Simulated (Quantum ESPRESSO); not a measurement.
## Magnetic state of PrSF from several starts

A self-consistent run ends on one state, which hangs on the start. Several orders of PrSF are started in Quantum ESPRESSO and their energies compared.

Calculated with Quantum ESPRESSO 7.5; PBE; plane waves with SSSP 1.3 efficiency PBE potentials, no spin-orbit coupling.

### Step 1. Set-up

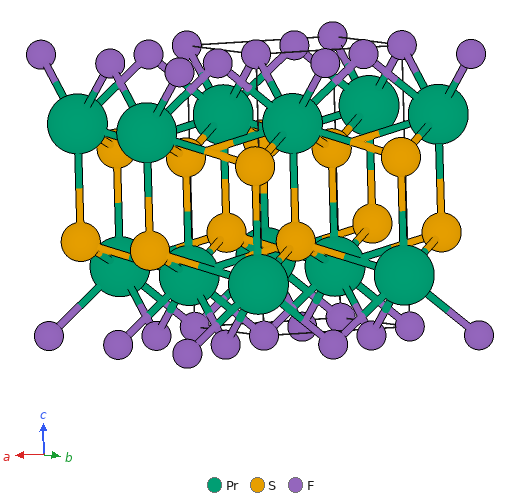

The starting structure, seen from a free direction (praseodymium teal, sulfur orange, fluorine purple). 2×2×1 cells are drawn. Some periodic images of atoms are drawn too.

The cell comes from the Crystallography Open Database.

### Step 2. Run 1 (ferro ++)

The signs are those of the starting moments on the seeded atoms, the atoms that are given a moment.

ASE passes magmoms on as starting_magnetization. pw.x reads values of 1 or more as Bohr magnetons; where all are smaller, it reads them as fractions of the valence charge.

Input file pw.py:

```python
from ase import Atoms
from ase.calculators.espresso import Espresso, EspressoProfile

atoms = Atoms(['Pr', 'Pr', 'S', 'S', 'F', 'F'],
    cell=[[3.9627, 0.0, 0.0],
         [0.0, 3.9627, 0.0],
         [0.0, 0.0, 6.9273]],
    scaled_positions=[[0.5, 0.0, 0.23031],
         [0.0, 0.5, 0.76969],
         [0.5, 0.0, 0.6496],
         [0.0, 0.5, 0.3504],
         [0.0, 0.0, 0.0],
         [0.5, 0.5, 0.0]],
    pbc=True,
    magmoms=[2.0, 2.0, 0.0, 0.0, 0.0, 0.0])
input_data = {
    'control': {'calculation': 'scf', 'prefix': 'pwscf', 'outdir': './tmp', 'disk_io': 'nowf'},
    'system': {'ecutwfc': 50.0, 'ecutrho': 400.0, 'nbnd': 38, 'occupations': 'smearing', 'smearing': 'fd', 'degauss': 0.00734986, 'nspin': 2},
    'electrons': {'conv_thr': 1.2e-08, 'electron_maxstep': 150, 'mixing_beta': 0.3},
}
atoms.calc = Espresso(
    profile=EspressoProfile(command='mpirun -n 2 pw.x -nk 2', pseudo_dir='pseudo'),
    pseudopotentials={'F': 'f_pbe_v1.4.uspp.F.UPF', 'Pr': 'Pr.paw.z_13.atompaw.wentzcovitch.v1.2.upf', 'S': 's_pbe_v1.4.uspp.F.UPF'},
    input_data=input_data,
    kpts=(6, 6, 6),
    koffset=(0, 0, 0))
atoms.get_potential_energy()
energy = atoms.calc.results['free_energy']
print(f'free energy: {energy:.6f} eV')
print('site moments (muB):', atoms.get_magnetic_moments().round(3))
```

Run with:

```bash
OMP_NUM_THREADS=1 python3 pw.py > pw.log
```

Output:

```text
free energy: -15825.021925 eV
site moments (muB): [ 1.951  1.951 -0.056 -0.056 -0.004 -0.004]

--- espresso.pwo ---
Program PWSCF v.7.5 starts

Warning: card &CELL ignored
Warning: card &FCP ignored
Warning: card &RISM ignored

     file Pr.paw.z_13.atompaw.wentzcovitch.v1.2.upf: wavefunction(s)  6S 0P 5D 0D 0F renormalized
     Message from routine setup:
     using ibrav=0 with symmetry is DISCOURAGED, use correct ibrav instead

     K-points division:     npool     =       2
     Subspace diagonalization in iterative solution of the eigenvalue problem:

     G-vector sticks info
     --------------------
     sticks:   dense  smooth     PW     G-vecs:    dense   smooth      PW
     Sum        1781     885    261                99127    35047    5653

     Using Slab Decomposition

     bravais-lattice index     =            0
     lattice parameter (alat)  =       7.4884  a.u.
     unit-cell volume          =     734.0793 (a.u.)^3
     number of atoms/cell      =            6
     number of atomic types    =            3
     number of electrons       =        52.00
     number of Kohn-Sham states=           38
     kinetic-energy cutoff     =      50.0000  Ry
     charge density cutoff     =     400.0000  Ry
     scf convergence threshold =      1.2E-08
     mixing beta               =       0.3000
     number of iterations used =            8  plain     mixing
     Exchange-correlation=  SLA  PW   PBX  PBC
                           (   1   4   3   4   0   0   0)

     celldm(1)=   7.488418  celldm(2)=   0.000000  celldm(3)=   0.000000
     celldm(4)=   0.000000  celldm(5)=   0.000000  celldm(6)=   0.000000

     crystal axes: (cart. coord. in units of alat)
               a(1) = (   1.000000   0.000000   0.000000 )
               a(2) = (   0.000000   1.000000   0.000000 )
               a(3) = (   0.000000   0.000000   1.748126 )

     reciprocal axes: (cart. coord. in units 2 pi/alat)
               b(1) = (  1.000000  0.000000  0.000000 )
               b(2) = (  0.000000  1.000000  0.000000 )
               b(3) = (  0.000000  0.000000  0.572041 )

     PseudoPot. # 1 for Pr read from file:
     Pr.paw.z_13.atompaw.wentzcovitch.v1.2.upf
     Pseudo is Projector augmented-wave + core cor, Zval = 13.0
     Generated using ATOMPAW code
     Shape of augmentation charge: BESSEL
     Using radial grid of 1103 points,  8 beta functions with:
                l(1) =   0
                l(2) =   0
                l(3) =   1
                l(4) =   1
                l(5) =   2
                l(6) =   2
                l(7) =   3
                l(8) =   3
     Q(r) pseudized with 0 coefficients

     PseudoPot. # 2 for S  read from file:
     s_pbe_v1.4.uspp.F.UPF
     Pseudo is Ultrasoft + core correction, Zval =  6.0
     Generated by new atomic code, or converted to UPF format
     Using radial grid of  907 points,  6 beta functions with:
                l(1) =   0
                l(2) =   0
                l(3) =   1
                l(4) =   1
                l(5) =   2
                l(6) =   2
     Q(r) pseudized with  8 coefficients,  rinner =    1.300   1.300   1.300
                                                       1.300   1.300

     PseudoPot. # 3 for F  read from file:
     f_pbe_v1.4.uspp.F.UPF
     Pseudo is Ultrasoft, Zval =  7.0
     Generated by new atomic code, or converted to UPF format
     Using radial grid of  799 points,  4 beta functions with:
                l(1) =   0
                l(2) =   0
                l(3) =   1
                l(4) =   1
     Q(r) pseudized with  8 coefficients,  rinner =    0.950   0.950   0.950

     atomic species   valence    mass     pseudopotential
     Pr               13.00   140.90766     Pr( 1.00)
     S                 6.00    32.06000     S ( 1.00)
     F                 7.00    18.99840     F ( 1.00)

     Starting magnetic structure
     atomic species   magnetization
     Pr              0.154
     S               0.000
     F               0.000

     16 Sym. Ops., with inversion, found ( 8 have fractional translation)

   Cartesian axes

     site n.     atom                  positions (alat units)
         1        Pr     tau(   1) = (   0.5000000   0.0000000   0.4026110  )
         2        Pr     tau(   2) = (   0.0000000   0.5000000   1.3455153  )
         3        S      tau(   3) = (   0.5000000   0.0000000   1.1355828  )
         4        S      tau(   4) = (   0.0000000   0.5000000   0.6125434  )
         5        F      tau(   5) = (   0.0000000   0.0000000   0.0000000  )
         6        F      tau(   6) = (   0.5000000   0.5000000   0.0000000  )

     number of k points=    40  Fermi-Dirac smearing, width (Ry)=  0.0073
                       cart. coord. in units 2pi/alat
        k(    1) = (   0.0000000   0.0000000   0.0000000), wk =   0.0046296
        k(    2) = (   0.0000000   0.0000000   0.0953402), wk =   0.0092593
        k(    3) = (   0.0000000   0.0000000   0.1906804), wk =   0.0092593
        k(    4) = (   0.0000000   0.0000000  -0.2860205), wk =   0.0046296
        k(    5) = (   0.0000000   0.1666667   0.0000000), wk =   0.0185185
        [... 35 further k-points ...]

     Dense  grid:    99127 G-vectors     FFT dimensions: (  48,  48,  90)

     Smooth grid:    35047 G-vectors     FFT dimensions: (  36,  36,  60)

     Generating pointlists ...
     new r_m :   0.2648 (alat units)  1.9830 (a.u.) for type    1
     new r_m :   0.3024 (alat units)  2.2641 (a.u.) for type    2
     new r_m :   0.2648 (alat units)  1.9830 (a.u.) for type    3

     Initial potential from superposition of free atoms

     starting charge      51.9851, renormalised to      52.0000
     Starting wfcs are   80 randomized atomic wfcs
     Checking if some PAW data can be deallocated...

     Self-consistent Calculation

     iteration #  1     ecut=    50.00 Ry     beta= 0.30
     Davidson diagonalization with overlap
     ethr =  1.00E-02,  avg # of iterations =  1.1

     Threshold (ethr) on eigenvalues was too large:
     Diagonalizing with lowered threshold

     Davidson diagonalization with overlap
     ethr =  9.99E-04,  avg # of iterations =  2.0

     total energy              =   -1162.96706949 Ry
     estimated scf accuracy    <       0.50704479 Ry

     total magnetization       =     3.98 Bohr mag/cell
     absolute magnetization    =     4.22 Bohr mag/cell

     iteration #  2     ecut=    50.00 Ry     beta= 0.30
     Davidson diagonalization with overlap
     ethr =  9.75E-04,  avg # of iterations =  2.0

     total energy              =   -1163.05617398 Ry
     estimated scf accuracy    <       0.09422423 Ry

     total magnetization       =     4.00 Bohr mag/cell
     absolute magnetization    =     4.41 Bohr mag/cell

     iteration #  3     ecut=    50.00 Ry     beta= 0.30
     Davidson diagonalization with overlap
     ethr =  1.81E-04,  avg # of iterations =  2.2

     total energy              =   -1163.08025104 Ry
     estimated scf accuracy    <       0.03516414 Ry

     total magnetization       =     4.00 Bohr mag/cell
     absolute magnetization    =     4.32 Bohr mag/cell

     [... further iterations left out ...]

     iteration # 15     ecut=    50.00 Ry     beta= 0.30
     Davidson diagonalization with overlap
     ethr =  2.15E-09,  avg # of iterations =  1.6

     total energy              =   -1163.11775930 Ry
     estimated scf accuracy    <       0.00000044 Ry

     total magnetization       =     4.00 Bohr mag/cell
     absolute magnetization    =     4.27 Bohr mag/cell

     iteration # 16     ecut=    50.00 Ry     beta= 0.30
     Davidson diagonalization with overlap
     ethr =  8.55E-10,  avg # of iterations =  4.9

     total energy              =   -1163.11775984 Ry
     estimated scf accuracy    <       0.00000076 Ry

     total magnetization       =     4.00 Bohr mag/cell
     absolute magnetization    =     4.27 Bohr mag/cell

     iteration # 17     ecut=    50.00 Ry     beta= 0.30
     Davidson diagonalization with overlap
     ethr =  8.55E-10,  avg # of iterations =  2.1

     total energy              =   -1163.11775990 Ry
     estimated scf accuracy    <       0.00000030 Ry

     total magnetization       =     4.00 Bohr mag/cell
     absolute magnetization    =     4.27 Bohr mag/cell

     iteration # 18     ecut=    50.00 Ry     beta= 0.30
     Davidson diagonalization with overlap
     ethr =  5.82E-10,  avg # of iterations =  3.8

     Magnetic moment per site  (integrated on atomic sphere of radius R)
     atom   1 (R=0.265)  charge=  9.0452  magn=  1.9514
     atom   2 (R=0.265)  charge=  9.0452  magn=  1.9514
     atom   3 (R=0.302)  charge=  5.3935  magn= -0.0560
     atom   4 (R=0.302)  charge=  5.3935  magn= -0.0560
     atom   5 (R=0.265)  charge=  7.3015  magn= -0.0036
     atom   6 (R=0.265)  charge=  7.3015  magn= -0.0036

     End of self-consistent calculation

     [... lines left out ...]
     the Fermi energy is    10.7494 ev

!    total energy              =   -1163.11776004 Ry
     estimated scf accuracy    <       0.00000001 Ry
     smearing contrib. (-TS)   =      -0.02581131 Ry
     internal energy E=F+TS    =   -1163.09194873 Ry

     The total energy is F=E-TS. E is the sum of the following terms:
     one-electron contribution =     -73.95404627 Ry
     hartree contribution      =      75.66182022 Ry
     xc contribution           =     -60.17038113 Ry
     ewald contribution        =    -265.59176172 Ry
     one-center paw contrib.   =    -839.03757984 Ry

     total magnetization       =     4.00 Bohr mag/cell
     absolute magnetization    =     4.27 Bohr mag/cell

     convergence has been achieved in  18 iterations

=------------------------------------------------------------------------------=
   JOB DONE.
=------------------------------------------------------------------------------=
```

Elapsed: 4.4 min, on 2 MPI ranks of Intel Xeon Platinum 8375C at 2.90GHz (Ice Lake), shared host; peak memory 1.4 GiB.

Spin moment in the atom's sphere by atom:

```csv
atom,spin moment in the atom's sphere (μB)
Pr1,1.95
Pr2,1.95
S3,-0.06
S4,-0.06
F5,0.00
F6,0.00
```

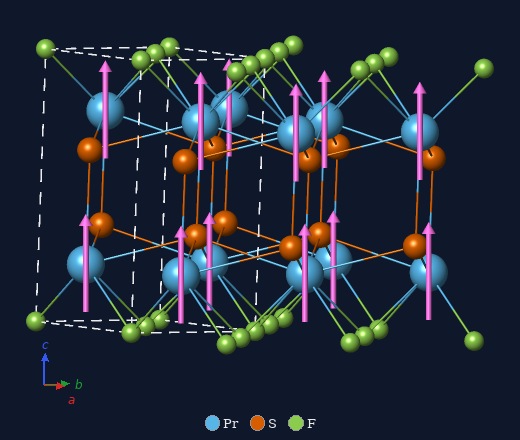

Spin moment in the atom's sphere as arrows, the longest 1.95 μB. Up and down stand for the sign. Arrows give size and sign along the axis of quantisation, drawn up and down the page. 2×2×1 cells are drawn. Some periodic images of atoms are drawn too.

Numbers from this step:

```
smearing term TS       : 0.3512 eV
magnetization          : 4 μB
absolute magnetization : 4.269 μB
final state            : ferromagnetic
```

(Part 1 of 2 ends here.)

[Logs and program files are shortened in this print: banners, set-up blocks, solver, clock and traceback lines can be left out without a mark of their own.]

[Logs are printed without paths, hosts, clocks, repeated set-up lines and the standing remarks that a program may print on its own settings, such as how far it seeks lower states.]

[Hosts, paths, dates, database ids (printed as entryN), source tags and the programs' standing remarks are cut or masked in the printed files.]

[Where a cell is said to come from a database of computed structures, the database is the Materials Project.]
